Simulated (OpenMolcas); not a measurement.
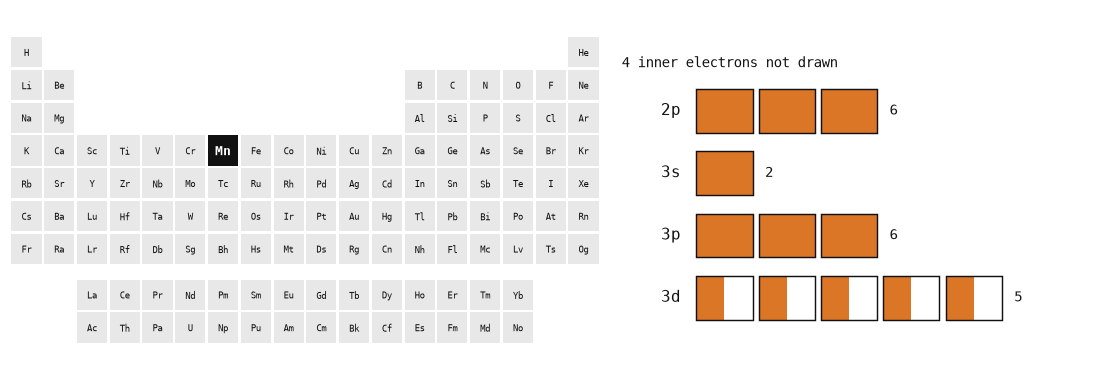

Left, the place of manganese in the periodic table; right, the outer shells of the leading configuration of the lowest level: a box for each of the 2l + 1 orbitals, shaded by the share of the shell that is filled, with the electron count at the right.

Mn²⁺: multiconfigurational calculation (part 1 of 2)

System: Mn²⁺, among 6 point charges of −1 e at 1.76 Å, trigonal antiprism (D3d), axial distortion 1.18, whose field is part of the energies.
Method: state-averaged CASSCF, active space 5 electrons in the shell 3d, basis ANO-RCC-VDZP, DKH2 scalar Hamiltonian, spin-orbit coupling by RASSI with atomic mean-field integrals (OpenMolcas).

### Results in brief

- outcome: converged
- energy of the lowest spin-free term: −1160.22578 hartree
- energy of the lowest spin-orbit level: −1160.22585 hartree
- largest spread among components of a term: 0.0 cm⁻¹
- hardware: 1 thread of Arm Neoverse V1, 24 GiB of memory available, shared host
- wall time: 26 s

### Notes

Without dynamic correlation the splittings between terms come out too large, often by 20 to 50 %. To bear in mind: point charges lack covalency, field too small at true ligand charges; small active space favours high spin, ground spin may be wrong.

### Input
```
&GATEWAY
Coord
1

Mn 0.0 0.0 0.0
Basis=ANO-RCC-VDZP
Group=XYZ
NoMove
AngMom=0.0 0.0 0.0
AMFI
XField
3 Angstrom 0
0.000000 1.589712 0.755258 -1.000000
1.376731 -0.794856 0.755258 -1.000000
1.376731 0.794856 -0.755258 -1.000000
&SEWARD
&RASSCF
FileOrb=start.orb
Symmetry=1
Spin=6
nActEl=5 0 0
Inactive=3 6
Ras2=5 0
CIRoot=1 1 1
SDav=1
CIMx=300
Iter=120 100
PrWF=0.3
OrbListing=Nothing
MaxOrb=0
>>> COPY $Project.JobIph JOB001
&RASSCF
FileOrb=start.orb
Symmetry=1
Spin=4
nActEl=5 0 0
Inactive=3 6
Ras2=5 0
CIRoot=24 24 1
SDav=24
CIMx=300
Iter=120 100
PrWF=0.3
OrbListing=Nothing
MaxOrb=0
>>> COPY $Project.JobIph JOB002
&RASSCF
FileOrb=start.orb
Symmetry=1
Spin=2
nActEl=5 0 0
Inactive=3 6
Ras2=5 0
CIRoot=75 75 1
SDav=75
CIMx=300
Iter=120 100
PrWF=0.3
OrbListing=Nothing
MaxOrb=0
>>> COPY $Project.JobIph JOB003
&RASSI
NrOfJobIphs=3 1 24 75
1
1 2 3 4 5 6 7 8 9 10 11 12 13 14 15 16 17 18 19 20 21 22 23 24
1 2 3 4 5 6 7 8 9 10 11 12 13 14 15 16 17 18 19 20 21 22 23 24 25 26 27
28 29 30 31 32 33 34 35 36 37 38 39 40 41 42 43 44 45 46 47 48 49 50 51
52 53 54 55 56 57 58 59 60 61 62 63 64 65 66 67 68 69 70 71 72 73 74 75
IphNames
JOB001
JOB002
JOB003
EJob
SpinOrbit
DIPRint=1.0
SOCoupling=1000.0
Subsets=2
Property=9
'ANGMOM' 1 'ANGMOM' 2 'ANGMOM' 3 'MLTPL  1' 1 'MLTPL  1' 2 'MLTPL  1' 3
'AMFI' 1 'AMFI' 2 'AMFI' 3
SOProperty=3
'ANGMOM' 1 'ANGMOM' 2 'ANGMOM' 3
```

The file start.orb holds starting orbitals from an earlier step. A driver script formed the levels outside the program, from RASSI's spin-orbit matrix and the active-space energies, averaged over the components of each term or state.

Launched with:
```bash
OMP_NUM_THREADS=1 MOLCAS_MEM=1689 MOLCAS_PROJECT=a pymolcas a.inp > a.log  # once for each step of the input, in one work folder
```

### The program's output (extracts)
```
--- SEWARD ---
Basis set label: MN.ANO-RCC...5S4P2D1F.

      Electronic valence basis set:
      ------------------
      Associated Effective Charge  25.000000 au
      Associated Actual Charge     25.000000 au
      Nuclear Model: Point charge

      Shell  nPrim  nBasis  Cartesian Spherical Contaminant
         s      21       5        X
         p      15       4        X
         d      10       2                 X
         f       6       1                 X
                  Relativistic Douglas-Kroll-Hess integrals:
                    - DKH order of Hamiltonian: 2
                    - DKH order of Properties : 0
                  Atomic mean-field integrals
--- RASSCF ---
Wave function specifications:
      -----------------------------

      Number of closed shell electrons          18
      Number of electrons in active shells       5
      Max number of holes in RAS1 space          0
      Max nr of electrons in RAS3 space          0
      Number of inactive orbitals                9
      Number of active orbitals                  5
      Number of secondary orbitals              20
      Spin quantum number                      2.5
      State symmetry                             1
Orbital specifications:
      -----------------------

      Symmetry species                           1   2
                                                ag  au
      Frozen orbitals                            0   0
      Inactive orbitals                          3   6
      Active orbitals                            5   0
      RAS1 orbitals                              0   0
      RAS2 orbitals                              5   0
      RAS3 orbitals                              0   0
      Secondary orbitals                         7  13
      Deleted orbitals                           0   0
      Number of basis functions                 15  19
      Number of CSFs                             1
      Number of root(s) required                 1
      Iter CI   SX   CI       RASSCF       Energy    max ROT     max BLB   max BLB  Level Ln srch  Step   QN
          iter iter root      energy       change     param      element    value   shift minimum  type update
 Nr of preliminary CI iterations:   1
      Total energies have been shifted. Add                -1000.00 au
        1   1    7    1  -160.19823350    0.00E+00   6.35E-02    8  15 1  1.00E-01*  0.34   0.00    SX    NO
        2   1    7    1  -160.21948981   -2.13E-02* -3.81E-02    6  12 2  9.50E-02*  0.44   0.00    SX    NO
        3   1    7    1  -160.22422006   -4.73E-03*  1.49E-02    5  11 2 -3.30E-02*  0.39   0.00    SX    NO
        4   1    7    1  -160.22533502   -1.11E-03* -1.32E-02    6  12 2  1.79E-02*  0.41   0.00    SX    NO
        5   1    7    1  -160.22564494   -3.10E-04*  6.21E-03    4  10 2 -8.91E-03*  0.40   0.82    QN   YES
        6   1    6    1  -160.22574623   -1.01E-04*  4.18E-03    4  10 2 -2.42E-03*  0.40   1.68    LS   YES
        7   1    6    1  -160.22576601   -1.98E-05* -4.04E-03    6  12 2  1.98E-03*  0.40   1.01    QN   YES
        8   1    6    1  -160.22577683   -1.08E-05* -1.12E-03    6  13 1 -4.36E-04*  0.40   1.27    QN   YES
        9   1    5    1  -160.22577751   -6.78E-07* -5.60E-05    8  12 1  7.31E-05   0.40   1.08    QN   YES
       10   1    4    1  -160.22577754   -2.78E-08*  2.45E-05    8  12 1  2.23E-05   0.40   1.39    QN   YES
       11   1    3    1  -160.22577754   -3.30E-09  -3.58E-06    6   9 2 -2.17E-06   0.40   1.03    QN   YES
      Convergence after 11 iterations
       12   1    3    1  -160.22577754   -2.96E-11  -3.58E-06    6   9 2 -9.04E-07   0.40   1.03    QN   YES
      Natural orbitals and occupation numbers for root  1
      sym 1:   1.000000   1.000000   1.000000   1.000000   1.000000
::    RASSCF root number  1 Total energy:  -1160.22577754
--- RASSCF ---
Wave function specifications:
      -----------------------------

      Number of closed shell electrons          18
      Number of electrons in active shells       5
      Max number of holes in RAS1 space          0
      Max nr of electrons in RAS3 space          0
      Number of inactive orbitals                9
      Number of active orbitals                  5
      Number of secondary orbitals              20
      Spin quantum number                      1.5
      State symmetry                             1
Orbital specifications:
      -----------------------

      Symmetry species                           1   2
                                                ag  au
      Frozen orbitals                            0   0
      Inactive orbitals                          3   6
      Active orbitals                            5   0
      RAS1 orbitals                              0   0
      RAS2 orbitals                              5   0
      RAS3 orbitals                              0   0
      Secondary orbitals                         7  13
      Deleted orbitals                           0   0
      Number of basis functions                 15  19
      Number of CSFs                            24
      Number of root(s) required                24
      Iter CI   SX   CI       RASSCF       Energy    max ROT     max BLB   max BLB  Level Ln srch  Step   QN
          iter iter root      energy       change     param      element    value   shift minimum  type update
 Nr of preliminary CI iterations:   1
      Total energies have been shifted. Add                -1000.00 au
        1   1    6    0  -160.04251607    0.00E+00  -1.59E-02    8  15 1 -2.46E-02*  0.39   0.00    SX    NO
        2   1    7    0  -160.04393670   -1.42E-03* -4.09E-03    4  12 2 -2.54E-02*  0.36   0.00    SX    NO
        3   1    7    0  -160.04415504   -2.18E-04* -4.35E-03    5  10 2  6.49E-03*  0.38   0.00    SX    NO
        4   1    6    0  -160.04420444   -4.94E-05* -1.37E-03    4  12 2 -5.37E-03*  0.37   0.00    SX    NO
        5   1    6    0  -160.04421742   -1.30E-05* -9.49E-04    5  10 2  2.24E-03*  0.37   0.68    QN   YES
        6   1    5    0  -160.04422217   -4.75E-06*  7.70E-04    6   9 1 -3.09E-04*  0.37   1.10    QN   YES
        7   1    5    0  -160.04422255   -3.78E-07*  6.34E-04    6   9 1 -1.54E-04*  0.37   1.82    LS   YES
        8   1    6    0  -160.04422265   -9.71E-08*  1.33E-04    5  10 2 -1.72E-04*  0.37   1.00    QN   YES
        9   1    5    0  -160.04422269   -4.47E-08* -3.30E-05    4  11 1  2.72E-05   0.37   1.26    QN   YES
       10   1    4    0  -160.04422269   -2.73E-09   9.96E-06    4  12 2  7.94E-06   0.37   1.08    QN   YES
      Convergence after 10 iterations
       11   1    4    0  -160.04422269   -9.37E-11   9.96E-06    4  12 2  2.42E-06   0.37   1.08    QN   YES
      Natural orbitals and occupation numbers for root  1
      sym 1:   1.007010   0.887318   1.760732   1.112682   0.232258
      Natural orbitals and occupation numbers for root  2
      sym 1:   0.237799   1.126292   1.761891   0.872707   1.001311
      Natural orbitals and occupation numbers for root  3
      sym 1:   0.567368   1.432632   1.000000   1.432632   0.567368
::    RASSCF root number  1 Total energy:  -1160.10244806
::    RASSCF root number  2 Total energy:  -1160.10244806
::    RASSCF root number  3 Total energy:  -1160.09881695
::    RASSCF root number  4 Total energy:  -1160.08916161
::    RASSCF root number  5 Total energy:  -1160.08916161
::    RASSCF root number  6 Total energy:  -1160.08909068
::    RASSCF root number  7 Total energy:  -1160.08667130
::    RASSCF root number  8 Total energy:  -1160.08667130
::    RASSCF root number  9 Total energy:  -1160.08481368
::    RASSCF root number 10 Total energy:  -1160.06609680
::    RASSCF root number 11 Total energy:  -1160.06609680
::    RASSCF root number 12 Total energy:  -1160.05895924
::    RASSCF root number 13 Total energy:  -1160.05895924
::    RASSCF root number 14 Total energy:  -1160.05264324
::    RASSCF root number 15 Total energy:  -1160.04692256
::    RASSCF root number 16 Total energy:  -1160.03298871
::    RASSCF root number 17 Total energy:  -1160.03298871
::    RASSCF root number 18 Total energy:  -1159.98788132
::    RASSCF root number 19 Total energy:  -1159.97902161
::    RASSCF root number 20 Total energy:  -1159.97902161
::    RASSCF root number 21 Total energy:  -1159.97430703
::    RASSCF root number 22 Total energy:  -1159.97181307
::    RASSCF root number 23 Total energy:  -1159.96218072
::    RASSCF root number 24 Total energy:  -1159.96218072
--- RASSCF ---
Wave function specifications:
      -----------------------------

      Number of closed shell electrons          18
      Number of electrons in active shells       5
      Max number of holes in RAS1 space          0
      Max nr of electrons in RAS3 space          0
      Number of inactive orbitals                9
      Number of active orbitals                  5
      Number of secondary orbitals              20
      Spin quantum number                      0.5
      State symmetry                             1
Orbital specifications:
      -----------------------

      Symmetry species                           1   2
                                                ag  au
      Frozen orbitals                            0   0
      Inactive orbitals                          3   6
      Active orbitals                            5   0
      RAS1 orbitals                              0   0
      RAS2 orbitals                              5   0
      RAS3 orbitals                              0   0
      Secondary orbitals                         7  13
      Deleted orbitals                           0   0
      Number of basis functions                 15  19
      Number of CSFs                            75
      Number of root(s) required                75
      Iter CI   SX   CI       RASSCF       Energy    max ROT     max BLB   max BLB  Level Ln srch  Step   QN
          iter iter root      energy       change     param      element    value   shift minimum  type update
 Nr of preliminary CI iterations:   1
      Total energies have been shifted. Add                -1000.00 au
        1   1    8    0  -159.93631671    0.00E+00  -9.59E-03    8  15 1 -1.48E-02*  0.36   0.00    SX    NO
        2   1    7    0  -159.93682195   -5.05E-04* -2.21E-03    4  12 2 -1.57E-02*  0.35   0.00    SX    NO
        3   1    7    0  -159.93690728   -8.53E-05* -2.58E-03    6  11 2  4.52E-03*  0.35   0.00    SX    NO
        4   1    6    0  -159.93692911   -2.18E-05* -9.20E-04    4  12 2 -3.68E-03*  0.35   0.00    SX    NO
        5   1    6    0  -159.93693555   -6.45E-06* -6.02E-04    5  10 2  1.66E-03*  0.35   0.68    QN   YES
        6   1    6    0  -159.93693819   -2.64E-06*  5.14E-04    6   9 1 -1.85E-04*  0.35   1.12    QN   YES
        7   1    5    0  -159.93693844   -2.56E-07*  4.04E-04    6   9 1 -9.06E-05   0.35   1.79    LS   YES
        8   1    5    0  -159.93693851   -6.17E-08*  8.98E-05    5  10 2 -1.57E-04*  0.35   1.00    QN   YES
        9   1    5    0  -159.93693854   -3.00E-08* -2.27E-05    8  15 1  2.08E-05   0.35   1.25    QN   YES
       10   1    4    0  -159.93693854   -1.60E-09   6.72E-06    4  12 2  4.85E-06   0.35   1.08    QN   YES
      Convergence after 10 iterations
       11   1    4    0  -159.93693854   -6.64E-11   6.72E-06    4  12 2  2.01E-06   0.35   1.08    QN   YES
      Natural orbitals and occupation numbers for root  1
      sym 1:   0.183157   1.760630   1.052704   0.213467   1.790042
      Natural orbitals and occupation numbers for root  2
      sym 1:   0.174629   1.785823   1.764994   0.222391   1.052163
      Natural orbitals and occupation numbers for root  3
      sym 1:   1.802017   0.191385   1.802016   0.191385   1.013197
::    RASSCF root number  1 Total energy:  -1160.04541124
::    RASSCF root number  2 Total energy:  -1160.04541123
::    RASSCF root number  3 Total energy:  -1160.04483057
::    RASSCF root number  4 Total energy:  -1160.03662000
::    RASSCF root number  5 Total energy:  -1160.03605245
::    RASSCF root number  6 Total energy:  -1160.03605244
::    RASSCF root number  7 Total energy:  -1160.03236881
::    RASSCF root number  8 Total energy:  -1160.03236881
::    RASSCF root number  9 Total energy:  -1160.03105812
::    RASSCF root number 10 Total energy:  -1160.02952064
::    RASSCF root number 11 Total energy:  -1160.02814576
::    RASSCF root number 12 Total energy:  -1160.02814576
::    RASSCF root number 13 Total energy:  -1160.02432946
::    RASSCF root number 14 Total energy:  -1160.01245695
::    RASSCF root number 15 Total energy:  -1160.01174285
::    RASSCF root number 16 Total energy:  -1160.01174285
::    RASSCF root number 17 Total energy:  -1160.00975376
::    RASSCF root number 18 Total energy:  -1160.00975376
::    RASSCF root number 19 Total energy:  -1160.00521567
::    RASSCF root number 20 Total energy:  -1159.99755103
::    RASSCF root number 21 Total energy:  -1159.99590861
::    RASSCF root number 22 Total energy:  -1159.99583229
::    RASSCF root number 23 Total energy:  -1159.99583229
::    RASSCF root number 24 Total energy:  -1159.99315955
::    RASSCF root number 25 Total energy:  -1159.99315955
::    RASSCF root number 26 Total energy:  -1159.98594698
::    RASSCF root number 27 Total energy:  -1159.98594698
::    RASSCF root number 28 Total energy:  -1159.98406978
::    RASSCF root number 29 Total energy:  -1159.98289954
::    RASSCF root number 30 Total energy:  -1159.98289954
```

(Continued in part 2.)
